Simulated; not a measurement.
# C₄H₅ radical: one molecule under many settings, part 2 of 2

Gaussian basis; the settings change from run to run.

## Step 7: PBEsol/x2c-TZVPPall

Options: charge +1, multiplicity 1, the search for lower states set to light.

in.yaml

```yaml
crystal:
  periodic: [false, false, false]
  atoms:
    - {symbol: C, position_ang: [-1.869327, 0.715335, -0.983727]}
    - {symbol: C, position_ang: [-0.725864, 0.276025, -0.383143]}
    - {symbol: C, position_ang: [0.298277, -0.117876, 0.156422]}
    - {symbol: C, position_ang: [1.514442, -0.581950, 0.786224]}
    - {symbol: H, position_ang: [-2.188022, 0.310944, -1.936577]}
    - {symbol: H, position_ang: [-2.483416, 1.477841, -0.520570]}
    - {symbol: H, position_ang: [1.559564, -1.674961, 0.798577]}
    - {symbol: H, position_ang: [2.397326, -0.223047, 0.247543]}
    - {symbol: H, position_ang: [1.585619, -0.228610, 1.818051]}
basis:
  gaussian: {orbitals: x2c-TZVPPall}
total_charge: 1
hamiltonian: {xc: {name: PBEsol}}
scf: {lower_state_search: light}
```

Command:

```console
$ dft run in.yaml --threads 2 --pin off --events-out ev --progress --plain --max-ram 20480MiB --backend cpu
```

The program printed:

```text
Functional definition: PBEsol
  name "PBEsol"
  cite "Perdew et al., Phys. Rev. Lett. 100, 136406 (2008) doi:10.1103/PhysRevLett.100.136406"
  cite "Perdew, Burke & Ernzerhof, Phys. Rev. Lett. 77, 3865 (1996) doi:10.1103/PhysRevLett.77.3865"
  parent pbesol
  exchange = pbesol_x
  correlation = pbesol_c
1015 factors; their error is unknown
mean field evaluation 1: about -4183.0025 eV, gradient 7.8e1 eV
mean field evaluation 2: about -4164.7097 eV, gradient 1.0e2 eV
mean field evaluation 4: about -4197.0139 eV, gradient 1.8e1 eV
mean field evaluation 8: about -4197.7297 eV, gradient 2.1e-1 eV
mean field evaluation 16: about -4197.7016 eV, gradient 2.6e-4 eV
mean field -4197.70156852 eV, -154.2626873390 hartree, gradient 4.7e-5 eV, S^2 0.000000; 0 other end points of the search recorded, 0 dependent functions left out
reference -4197.70160607 eV, -154.2626887186 hartree; 14, 14 occupied and 180, 180 virtual orbitals, 1015 factors
Total energy: -4197.70160607 eV, -154.2626887186 hartree
Relativity: scalar
```

Run time: 3 s. Hardware: 2 threads, shared host.

## Step 8: HSE06/aug-cc-pVTZ

This run has coordinates scaled by 0.96, D3(BJ) with three-body dispersion.

in.yaml

```yaml
crystal:
  periodic: [false, false, false]
  atoms:
    - {symbol: C, position_ang: [-1.794553, 0.686722, -0.944378]}
    - {symbol: C, position_ang: [-0.696829, 0.264984, -0.367817]}
    - {symbol: C, position_ang: [0.286346, -0.113160, 0.150165]}
    - {symbol: C, position_ang: [1.453864, -0.558672, 0.754775]}
    - {symbol: H, position_ang: [-2.100501, 0.298507, -1.859114]}
    - {symbol: H, position_ang: [-2.384080, 1.418727, -0.499747]}
    - {symbol: H, position_ang: [1.497182, -1.607962, 0.766634]}
    - {symbol: H, position_ang: [2.301433, -0.214125, 0.237641]}
    - {symbol: H, position_ang: [1.522194, -0.219466, 1.745329]}
basis:
  gaussian: {orbitals: aug-cc-pVTZ}
magnetization: {spin_polarized: true, initial_magnetization: 1}
hamiltonian: {xc: {name: HSE06}, dispersion: d3bjatm}
output: {forces: true}
```

The command is unchanged.

The program printed:

```text
Functional definition: HSE06
  name "HSE06"
  cite "Heyd, Scuseria & Ernzerhof, J. Chem. Phys. 118, 8207 (2003) doi:10.1063/1.1564060"
  cite "Krukau, Vydrov, Izmaylov & Scuseria, J. Chem. Phys. 125, 224106 (2006) doi:10.1063/1.2404663"
  cite "Heyd & Scuseria, J. Chem. Phys. 120, 7274 (2004) doi:10.1063/1.1668634"
  cite "Ernzerhof & Perdew, J. Chem. Phys. 109, 3313 (1998) doi:10.1063/1.476928"
  cite "Perdew, Burke & Ernzerhof, Phys. Rev. Lett. 77, 3865 (1996) doi:10.1103/PhysRevLett.77.3865"
  parent pbe
  parameter a = 0.25
  parameter omega = 0.11/bohr
  # The whole range is PBE's own exchange, as in plane waves. The composition of these papers is wPBEh.
  exchange = pbe_x - a*pbe_x_sr(omega) + a*exact_x_sr(omega)
  correlation = pbe_c
1108 factors; their error is unknown
138 factors; integrals over basis functions are off by at most 2.0e-6 eV
mean field evaluation 1: about -4211.8690 eV, gradient 4.7e1 eV
mean field evaluation 2: about -4210.5745 eV, gradient 4.7e1 eV
mean field evaluation 4: about -4222.0527 eV, gradient 3.3e0 eV
mean field evaluation 8: about -4222.1049 eV, gradient 1.7e-1 eV
mean field evaluation 16: about -4222.0874 eV, gradient 6.3e-4 eV
mean field -4222.08738082 eV, -155.1588494115 hartree, gradient 4.8e-5 eV, S^2 0.768882; 0 other end points of the search recorded, 0 dependent functions left out
the calculation of the forces begins
reference -4222.08745382 eV, -155.1588520942 hartree; 15, 14 occupied and 284, 285 virtual orbitals, 1108 factors
Total energy: -4222.17372704 eV, -155.1620225764 hartree
Atom 0 at    -1.794553     0.686722    -0.944378 Å, force    -1.194673     0.459639    -0.629514 eV/Å
Atom 1 at    -0.696829     0.264984    -0.367817 Å, force    -1.863046     0.716497    -0.982698 eV/Å
Atom 2 at     0.286346    -0.113160     0.150165 Å, force     2.505747    -0.968834     1.332597 eV/Å
Atom 3 at     1.453864    -0.558672     0.754775 Å, force     0.435184    -0.170231     0.261860 eV/Å
Atom 4 at    -2.100501     0.298507    -1.859114 Å, force    -0.574210    -0.608074    -1.537089 eV/Å
Atom 5 at    -2.384080     1.418727    -0.499747 Å, force    -1.038844     1.227556     0.690275 eV/Å
Atom 6 at     1.497182    -1.607962     0.766634 Å, force     0.146452    -1.667676     0.049330 eV/Å
Atom 7 at     2.301433    -0.214125     0.237641 Å, force     1.398167     0.506304    -0.772340 eV/Å
Atom 8 at     1.522194    -0.219466     1.745329 Å, force     0.185222     0.504819     1.587579 eV/Å
Dipole moment:     0.177475    -0.067461     0.089476 e Å
```

Wall time 25 s (2 threads, shared host); peak memory 0.95 GiB.

Largest force 2.999 eV/Å, dipole 1.01 D, ⟨S²⟩ 0.769.

## Step 9: revPBE/aug-cc-pVDZ

Set apart from the defaults: multiplicity 4.

in.yaml

```yaml
crystal:
  periodic: [false, false, false]
  atoms:
    - {symbol: C, position_ang: [-1.869327, 0.715335, -0.983727]}
    - {symbol: C, position_ang: [-0.725864, 0.276025, -0.383143]}
    - {symbol: C, position_ang: [0.298277, -0.117876, 0.156422]}
    - {symbol: C, position_ang: [1.514442, -0.581950, 0.786224]}
    - {symbol: H, position_ang: [-2.188022, 0.310944, -1.936577]}
    - {symbol: H, position_ang: [-2.483416, 1.477841, -0.520570]}
    - {symbol: H, position_ang: [1.559564, -1.674961, 0.798577]}
    - {symbol: H, position_ang: [2.397326, -0.223047, 0.247543]}
    - {symbol: H, position_ang: [1.585619, -0.228610, 1.818051]}
basis:
  gaussian: {orbitals: aug-cc-pVDZ}
magnetization: {spin_polarized: true, initial_magnetization: 3}
hamiltonian: {xc: {name: revPBE}}
```

Same command.

The program printed, shortened:

```text
Functional definition: revPBE
  name "revPBE"
  cite "Zhang & Yang, Phys. Rev. Lett. 80, 890 (1998) doi:10.1103/PhysRevLett.80.890"
  cite "Perdew, Burke & Ernzerhof, Phys. Rev. Lett. 77, 3865 (1996) doi:10.1103/PhysRevLett.77.3865"
[...]
1238 factors; their error is unknown
[...]
mean field -4220.59147090 eV, -155.1038757358 hartree, gradient 9.2e-6 eV, S^2 3.761818; 10 other end points of the search recorded, 0 dependent functions left out
reference -4220.59158978 eV, -155.1038801047 hartree; 16, 13 occupied and 121, 124 virtual orbitals, 1238 factors
Total energy: -4220.59158978 eV, -155.1038801047 hartree
```

Run time: 18 s. Hardware: 2 threads, shared host.

⟨S²⟩ 3.762.

## Step 10: PBE-QIDH/cc-pVTZ-DK

Set apart from the defaults: atoms shaken by 0.03 Å, a grid of angular degree 47, relativity set to none.

in.yaml

```yaml
crystal:
  periodic: [false, false, false]
  atoms:
    - {symbol: C, position_ang: [-1.905593, 0.756189, -0.939181]}
    - {symbol: C, position_ang: [-0.744579, 0.292042, -0.416625]}
    - {symbol: C, position_ang: [0.325966, -0.157191, 0.153676]}
    - {symbol: C, position_ang: [1.463343, -0.589072, 0.759731]}
    - {symbol: H, position_ang: [-2.171259, 0.246422, -1.951521]}
    - {symbol: H, position_ang: [-2.475234, 1.527554, -0.555319]}
    - {symbol: H, position_ang: [1.546986, -1.699314, 0.777251]}
    - {symbol: H, position_ang: [2.375612, -0.280059, 0.272066]}
    - {symbol: H, position_ang: [1.595057, -0.243460, 1.816344]}
basis:
  gaussian: {orbitals: cc-pVTZ-DK, final_grid: {core_spheres: 20, valence_spheres: 16, degree: 47}}
magnetization: {spin_polarized: true, initial_magnetization: 1}
hamiltonian: {xc: {name: PBE-QIDH}, pseudopotentials: {relativity: none}}
output: {forces: true}
```

Same command.

The program printed, shortened:

```text
Functional definition: PBE-QIDH
  name "PBE-QIDH"
  cite "Brémond, Sancho-García, Pérez-Jiménez & Adamo, J. Chem. Phys. 141, 031101 (2014) doi:10.1063/1.4890314"
  cite "Perdew, Burke & Ernzerhof, Phys. Rev. Lett. 77, 3865 (1996) doi:10.1103/PhysRevLett.77.3865"
[...]
1072 factors; integrals over basis functions are off by at most 1.1e-3 eV
[...]
mean field -4214.86397623 eV, -154.8933941891 hartree, gradient 5.2e-6 eV, S^2 0.881111; 0 other end points of the search recorded, 0 dependent functions left out
4 core orbitals not correlated: weight in the atoms' cores, before any rotation towards them, 1.000 or more for the frozen orbitals, at most 0.000 for the correlated occupied ones
reference -4214.86398757 eV, -154.8933946059 hartree; 11, 10 occupied and 175, 176 virtual orbitals, 1072 factors
second order -18.97985940 eV of doubles, -0.00000000 eV of singles
[...]
WARN: the results are in doubt because the basis set is contracted for relativity, which is off
Total energy: -4221.19060737 eV, -155.1258935952 hartree
Atom 0 at    -1.905593     0.756189    -0.939181 Å, force     1.000857    -2.939951    -3.264786 eV/Å
Atom 1 at    -0.744579     0.292042    -0.416625 Å, force     4.687732    -1.703503     3.160448 eV/Å
Atom 2 at     0.325966    -0.157191     0.153676 Å, force    -7.859416     3.366342    -4.109303 eV/Å
Atom 3 at     1.463343    -0.589072     0.759731 Å, force     3.367089    -1.972156     2.625805 eV/Å
Atom 4 at    -2.171259     0.246422    -1.951521 Å, force     0.094614     1.307086     2.052701 eV/Å
Atom 5 at    -2.475234     1.527554    -0.555319 Å, force    -0.930689     1.273031     0.706934 eV/Å
Atom 6 at     1.546986    -1.699314     0.777251 Å, force    -0.208882     0.631636     0.073883 eV/Å
Atom 7 at     2.375612    -0.280059     0.272066 Å, force     0.253188     0.297192    -0.423308 eV/Å
Atom 8 at     1.595057    -0.243460     1.816344 Å, force    -0.404493    -0.259677    -0.822374 eV/Å
Dipole moment:     0.180683    -0.054340     0.090961 e Å
In doubt: the basis set is contracted for relativity, which is off
```

Wall time 43 s (2 threads, shared host); peak memory 0.97 GiB.

Largest force 9.486 eV/Å, dipole 1.01 D, ⟨S²⟩ 0.881. The spin excess of 0.13 shows a contaminated determinant. The log holds a warning on this run.

## Step 11: All runs side by side

```csv
level,charge,multiplicity,geometry,functions,energy (eV),time
PBE0-DH/aug-cc-pVDZ,0,2,shaken,137,-4216.365,25 s
CAM-B3LYP/STO-3G,1,1,relaxed,25,-4164.938,0.85 s
wB97X/def2-TZVPP,0,2,relaxed,194,-4226.888,21 s
SVWN5/cc-pVDZ,0,2,shaken,81,-4186.435,7.5 s
HSE06/def2-SVP,0,2,scaled,81,-4208.700,3.9 s
PBEsol/x2c-TZVPPall,1,1,relaxed,194,-4197.702,3 s
HSE06/aug-cc-pVTZ,0,2,scaled,299,-4222.174,25 s
revPBE/aug-cc-pVDZ,0,4,relaxed,137,-4220.592,18 s
PBE-QIDH/cc-pVTZ-DK,0,2,shaken,190,-4221.191,43 s
```

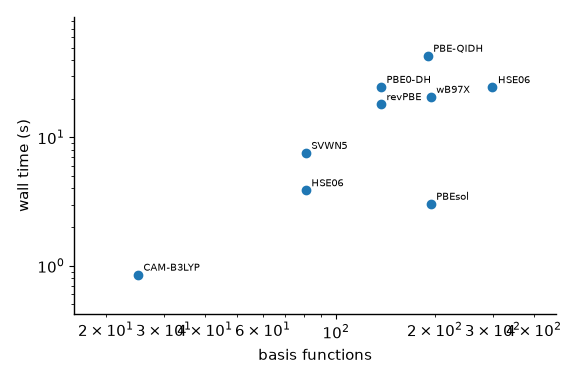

Wall time against the number of basis functions (shared host).

## Step 12: Results

What follows sums up all 2 parts.

```
quantity                      value
    runs                          9
quickest   CAM-B3LYP/STO-3G, 0.85 s
 slowest  PBE-QIDH/cc-pVTZ-DK, 43 s
```

**Reading.** The runs differ in state or geometry as well as level, so their energies can't be set against each other. PBE-QIDH/cc-pVTZ-DK took 51 times as long as CAM-B3LYP/STO-3G. The jobs differ in tasks and options as well as level.
